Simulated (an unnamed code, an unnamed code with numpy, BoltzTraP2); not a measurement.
# Carriers in O, part 4 of 5

How do electrons and holes move in O? Find the band edges, their curvature and the transport coefficients against doping.

unnamed code; DFT LDA, scalar-relativistic, plane waves, PAW.

So far, gap on the ground-state mesh (eV): step 2 (a first look on a coarse mesh) 0.425; step 3 (rough relaxation) 0.764; step 4 (relaxation) 0.867; step 5 (tighter thresholds) 0.871; step 9 (curvature at the band edges) 0.871.

## (10) Transport from the interpolated bands

Boltzmann transport with one relaxation time: doping only moves the chemical potential, and τ drops out of the Seebeck and Hall coefficients.

This step: DFT LDA, scalar-relativistic, plane waves, PAW (unnamed code with numpy post-processing).

This step gave:

| Property | Result |
| --- | --- |
| hole density-of-states mass at 300 K | 2.06 m_e, all valleys |
| electron density-of-states mass at 300 K | 0.741 m_e, all valleys; rough where light |
| gap used | 0.8715 eV |

Rigid bands, constant relaxation time; rows that the mesh does not resolve are left out. Transport, by row, the first 40 of 46 rows:

```
T (K)  doping (cm^-3, + holes)  mu - E_VBM (eV)  S x (uV/K)  S y (uV/K)  S z (uV/K)  sigma/tau x (1/(Ω m s))  sigma/tau y (1/(Ω m s))  sigma/tau z (1/(Ω m s))  kappa_e/tau x (W/(m K s))  kappa_e/tau y (W/(m K s))  kappa_e/tau z (W/(m K s))  S² sigma/tau x (W/(m K² s))  S² sigma/tau y (W/(m K² s))  S² sigma/tau z (W/(m K² s))  R_H, B along z (cm³/C)  Lorenz number (1e-8 V²/K²)  conductivity mass (m_e)  minority/majority carriers  mean S with tau ~ 1/DOS (uV/K)
  300                 -1.00e21            1.203        -4.4       -36.7       -31.6                  8.62e18                  3.25e19                  4.19e19                    5.93e13                    2.31e14                    2.95e14                       1.68e8                      4.39e10                      4.17e10                -0.00626                        2.35                     1.02                    4.50e-22                             1.5
  300                 -3.00e20            1.054       -47.2       -58.6       -56.1                  4.01e18                  1.29e19                  1.66e19                    2.71e13                    8.99e13                    1.16e14                       8.96e9                      4.42e10                      5.23e10                 -0.0209                        2.32                    0.756                    4.90e-19                           -17.6
  300                 -1.00e19           0.8645      -257.5        -262        -262                  1.82e17                  5.52e17                  7.10e17                    1.01e12                    3.12e12                    4.02e12                      1.21e10                      3.79e10                      4.87e10                  -0.628                        1.88                    0.586                    2.20e-14                          -209.5
  300                 -3.00e18           0.8298      -357.3      -362.1      -361.7                  5.53e16                  1.67e17                  2.15e17                    3.02e11                    9.26e11                    1.20e12                       7.06e9                      2.19e10                      2.81e10                   -2.09                        1.85                     0.58                    2.80e-13                          -308.1
  300                 -1.00e18           0.8003      -450.8      -455.7      -455.2                  1.85e16                  5.58e16                  7.18e16                    1.00e11                    3.08e11                    3.99e11                       3.76e9                      1.16e10                      1.49e10                   -6.28                        1.84                    0.578                    2.70e-12                          -401.3
  300                 -1.00e17           0.7403      -648.7      -653.7      -653.1                  1.85e15                  5.59e15                  7.19e15                    1.00e10                    3.07e10                    3.98e10                       7.80e8                       2.39e9                       3.07e9                   -62.8                        1.84                    0.578                    2.70e-10                          -599.1
  300                  1.00e17           0.1709       796.7       786.8       793.4                  5.92e14                  2.72e15                  2.06e15                     3.82e9                    1.52e10                    1.36e10                       3.76e8                       1.68e9                       1.30e9                      60                        2.02                     1.57                    2.70e-10                           723.6
  300                  1.00e18           0.1112       598.4       588.5       595.1                  5.92e15                  2.72e16                  2.06e16                    3.82e10                    1.52e11                    1.36e11                       2.12e9                       9.40e9                       7.30e9                       6                        2.03                     1.57                    2.70e-12                           525.3
  300                  3.00e18           0.0826       504.1       494.1       500.7                  1.78e16                  8.14e16                  6.18e16                    1.15e11                    4.55e11                    4.09e11                       4.51e9                      1.99e10                      1.55e10                       2                        2.03                     1.58                    3.00e-13                             431
  300                  1.00e19           0.0507       401.4       391.3       398.1                  5.90e16                  2.70e17                  2.05e17                    3.84e11                    1.52e12                    1.37e12                       9.51e9                      4.14e10                      3.26e10                   0.598                        2.04                     1.58                    2.60e-14                           328.4
  300                  3.00e19           0.0202       309.7       299.2       306.6                  1.76e17                  8.05e17                  6.12e17                    1.16e12                    4.57e12                    4.15e12                      1.69e10                      7.21e10                      5.75e10                   0.199                        2.07                     1.59                    2.70e-15                             237
  300                  1.00e20          -0.0181       215.8       204.3       213.7                  5.76e17                  2.61e18                  1.99e18                    3.96e12                    1.53e13                    1.43e13                      2.68e10                      1.09e11                      9.08e10                  0.0588                        2.16                     1.63                    1.80e-16                           143.1
  300                  3.00e20          -0.0641         145       131.3       147.9                  1.66e18                  7.28e18                  5.64e18                    1.23e13                    4.49e13                    4.48e13                      3.48e10                      1.25e11                      1.23e11                  0.0186                        2.33                     1.74                    1.00e-17                            68.1
  300                  1.00e21          -0.1332          97        75.1       111.3                  4.98e18                  1.91e19                  1.75e19                    3.78e13                    1.21e14                    1.39e14                      4.69e10                      1.08e11                      2.17e11                 0.00451                        2.39                     2.03                    2.10e-19                            12.4
  600                 -1.00e21            1.187       -23.1       -69.4       -61.6                  8.06e18                  3.09e19                  3.96e19                    1.04e14                    4.21e14                    5.27e14                       4.31e9                      1.49e11                      1.50e11                -0.00652                        2.23                     1.08                    3.00e-11                            -5.1
  600                 -3.00e20            1.033       -87.7      -114.8      -110.7                  3.60e18                  1.20e19                  1.54e19                    4.23e13                    1.56e14                    1.99e14                      2.77e10                      1.58e11                      1.89e11                 -0.0216                        2.14                    0.818                     2.00e-9                             -47
  600                 -1.00e20           0.9329      -160.8      -179.5      -176.9                  1.42e18                  4.50e18                  5.80e18                    1.55e13                    5.48e13                    7.01e13                      3.66e10                      1.45e11                      1.82e11                 -0.0646                           2                    0.721                     4.20e-8                          -113.3
  600                 -3.00e19           0.8519      -254.1      -269.7      -267.8                  4.54e17                  1.42e18                  1.84e18                    4.77e12                    1.66e13                    2.12e13                      2.93e10                      1.04e11                      1.32e11                  -0.215                        1.91                    0.683                     6.70e-7                          -203.7
  600                 -1.00e19           0.7892      -345.4      -360.2      -358.3                  1.55e17                  4.83e17                  6.22e17                    1.60e12                    5.52e12                    7.07e12                      1.84e10                      6.26e10                      7.99e10                  -0.645                        1.88                    0.671                     6.70e-6                          -293.9
  600                 -3.00e18           0.7249      -447.8      -462.3      -460.6                  4.68e16                  1.46e17                  1.88e17                    4.83e11                    1.66e12                    2.13e12                       9.37e9                      3.12e10                      3.98e10                   -2.15                        1.88                    0.667                     7.80e-5                            -396
  600                 -1.00e18           0.6675      -541.6        -556      -554.4                  1.56e16                  4.87e16                  6.27e16                    1.68e11                    5.82e11                    7.37e11                       4.59e9                      1.51e10                      1.93e10                   -6.43                        1.95                    0.666                     7.10e-4                            -490
  600                 -1.00e17           0.5515      -692.3      -702.4      -711.9                  1.70e15                  5.33e15                  6.81e15                    9.15e10                    3.34e11                    3.47e11                       8.16e8                       2.63e9                       3.45e9                   -57.3                        9.31                        -                       0.062                            -676
  600                  1.00e17           0.4081       646.2       642.2       606.6                  6.57e14                  2.45e15                  2.39e15                    2.01e11                    6.21e11                    8.04e11                       2.74e8                       1.01e9                       8.80e8                    16.9                        49.3                        -                       0.062                           -48.2
  600                  1.00e18           0.2923       725.9       694.9       740.3                  5.19e15                  2.00e16                  1.86e16                    9.79e10                    2.71e11                    3.88e11                       2.74e9                       9.65e9                      1.02e10                    5.38                        2.89                     1.93                     7.10e-4                           605.1
  600                  3.00e18           0.2354       634.7       603.3       649.8                  1.55e16                  5.98e16                  5.55e16                    2.28e11                    6.15e11                    8.99e11                       6.26e9                      2.18e10                      2.34e10                    1.81                        2.22                     1.94                     7.90e-5                           527.8
  600                  1.00e19           0.1728       531.7       500.2         547                  5.17e16                  1.99e17                  1.85e17                    7.36e11                    1.97e12                    2.89e12                      1.46e10                      4.97e10                      5.53e10                   0.543                        2.15                     1.94                     7.00e-6                           426.4
  600                  3.00e19           0.1151       438.2       406.5       453.8                  1.55e17                  5.92e17                  5.53e17                    2.19e12                    5.87e12                    8.62e12                      2.97e10                      9.79e10                      1.14e11                    0.18                        2.14                     1.95                     7.70e-7                           332.9
  600                  1.00e20           0.0497       338.3         306       354.6                  5.12e17                  1.93e18                  1.83e18                    7.23e12                    1.93e13                    2.84e13                      5.85e10                      1.81e11                      2.30e11                  0.0533                        2.14                     1.98                     6.50e-8                           232.7
  600                  3.00e20          -0.0152       253.3       219.7       271.3                  1.50e18                  5.45e18                  5.42e18                    2.10e13                    5.52e13                    8.24e13                      9.64e10                      2.63e11                      3.99e11                  0.0171                        2.14                     2.05                     6.20e-9                           147.5
  600                  1.00e21          -0.0995         174       137.8       194.1                  4.76e18                  1.52e19                  1.76e19                    6.29e13                    1.60e14                    2.48e14                      1.44e11                      2.89e11                      6.64e11                  0.0046                        2.09                     2.25                    3.60e-10                            74.2
  900                 -1.00e21            1.158       -58.3        -106       -94.8                  7.30e18                  2.84e19                  3.60e19                    1.40e14                    5.91e14                    6.84e14                      2.48e10                      3.19e11                      3.23e11                 -0.0069                        2.19                     1.18                     2.30e-7                           -19.1
  900                 -3.00e20           0.9952      -126.1      -165.2      -157.8                  3.08e18                  1.07e19                  1.37e19                    5.08e13                    2.05e14                    2.49e14                      4.91e10                      2.92e11                      3.42e11                 -0.0228                        2.04                    0.922                     6.10e-6                           -81.4
  900                 -1.00e20           0.8804      -207.4      -240.1      -234.3                  1.18e18                  3.93e18                  5.05e18                    1.83e13                    7.21e13                    8.85e13                      5.07e10                      2.27e11                      2.77e11                 -0.0681                        1.96                    0.832                     8.10e-5                          -159.1
  900                 -3.00e19           0.7748      -304.8      -335.1      -329.8                  3.74e17                  1.23e18                  1.58e18                    5.89e12                    2.27e13                    2.81e13                      3.48e10                      1.38e11                      1.72e11                  -0.226                        1.98                    0.797                       0.001                          -255.5
  900                 -1.00e19           0.6865        -392      -422.3      -417.2                  1.28e17                  4.20e17                  5.40e17                    2.75e12                    9.90e12                    1.25e13                      1.97e10                      7.49e10                      9.39e10                  -0.666                        2.57                    0.785                      0.0097                          -346.6
  900                 -3.00e18           0.5986      -442.3      -478.9      -473.4                  4.35e16                  1.42e17                  1.82e17                    3.17e12                    9.96e12                    1.31e13                       8.51e9                      3.26e10                      4.08e10                    -1.9                        7.91                        -                       0.092                          -436.5
  900                 -1.00e18           0.5431      -364.5      -418.9      -411.8                  2.36e16                  7.67e16                  9.80e16                    5.02e12                    1.52e13                    2.03e13                       3.14e9                      1.35e10                      1.66e10                    -3.1                        22.7                        -                        0.38                          -478.4
  900                 -1.00e17           0.5098      -213.7      -286.2      -275.8                  1.80e16                  5.80e16                  7.37e16                    6.40e12                    1.93e13                    2.61e13                       8.21e8                       4.75e9                       5.60e9                   -3.33                        38.5                        -                        0.91                          -482.4
  900                  1.00e17           0.5021      -165.2      -241.8      -230.1                  1.72e16                  5.53e16                  7.01e16                    6.68e12                    2.02e13                    2.73e13                       4.69e8                       3.24e9                       3.71e9                   -3.24                        42.2                        -                        0.91                          -478.9
  900                  1.00e18           0.4688        82.5        -4.3          16                  1.56e16                  4.97e16                  6.23e16                    7.33e12                    2.23e13                    3.04e13                       1.06e8                       903000                     15900000                   -2.17                        52.3                        -                        0.38                          -432.3
```

Mean of the diagonal. Seebeck coefficient against p-type doping:

```
p-type doping (cm^-3)  300 K (μV/K)  600 K (μV/K)  900 K (μV/K)
               1.0e17           792           632          -212
               1.0e18           594           720          31.4
               3.0e18           500           629           406
               1.0e19           397           526           559
               3.0e19           305           433           499
               1.0e20           211           333           401
               3.0e20           141           248           310
               1.0e21          94.5           169           217
```

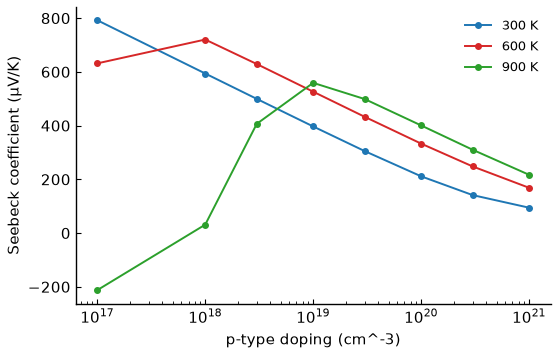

Seebeck coefficient, plotted against p-type doping.

The density of states has structure finer than the step of the table below, so its rows give means over 0.2 eV, whole bins alone (the curve runs from -1.5 to 2.36 eV). Peaks (eV: height): -1.18: 4.12, -0.70: 2.95, 1.66: 6.26, 2.18: 6.21.

Density of states against energy, zero at the valence-band maximum; means over each step:

```
energy (eV)  density of states (states/eV/cell)
       -1.4                                2.27
       -1.2                                3.40
       -1.0                                2.98
       -0.8                                2.64
       -0.6                                2.50
       -0.4                                2.06
       -0.2                                1.20
        0.0                              0.0967
        0.2                                   0
        0.4                                   0
        0.6                                   0
        0.8                             0.00275
        1.0                              0.0890
        1.2                               0.292
        1.4                               0.674
        1.6                                3.16
        1.8                                3.20
        2.0                                4.49
        2.2                                5.43
```

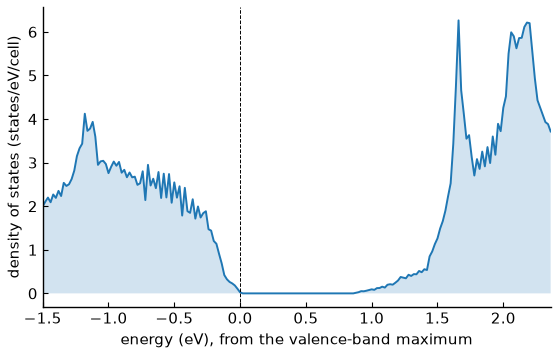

Density of states, plotted against energy.

The hot, lightly doped rows show conduction by both carriers. Its onset is set by the gap, which a semilocal level does not get right.

Settings: bands on 10×10×12 points, 2113 star functions (5 a point), sums on 50×50×70; no shift of the gap.

The thermal density-of-states mass of electrons, 0.74 mₑ, agrees with 0.69 mₑ from the curvature and the valley count.

Measured cost of this study's runs, whether or not they are used above (unnamed code, LDA, O, 4 atoms, cutoff 420 eV), all on 2 threads of Arm Neoverse V2, shared host:

| run | k-mesh | dense mesh | runs | wall time |
| --- | --- | --- | --- | --- |
| SCF | 6×6×6 | – | 1 | 1.1 s |
| cell relaxation | 6×6×6 | – | 1 | 8.4 s |
| cell relaxation | 8×8×10 | – | 2 | 53 to 54 s each |
| SCF, dense-mesh levels and bands, from a saved state | 8×8×10 | 10×10×12 | 1 | 7.3 s |
| SCF and states at listed k-points, from a saved state | 8×8×10 | – | 3 | 3 to 5.2 s each |

[end of part 4 of 5]

[Launcher and loader lines and one remark on files are left out of these logs.]

[Logs are printed without paths, hosts, clocks, repeated set-up lines and the standing remarks that a program may print on its own settings, such as how far it seeks lower states.]

[Hosts, paths, dates, database ids (printed as entryN), source tags and the programs' standing remarks are cut or masked in the printed files.]
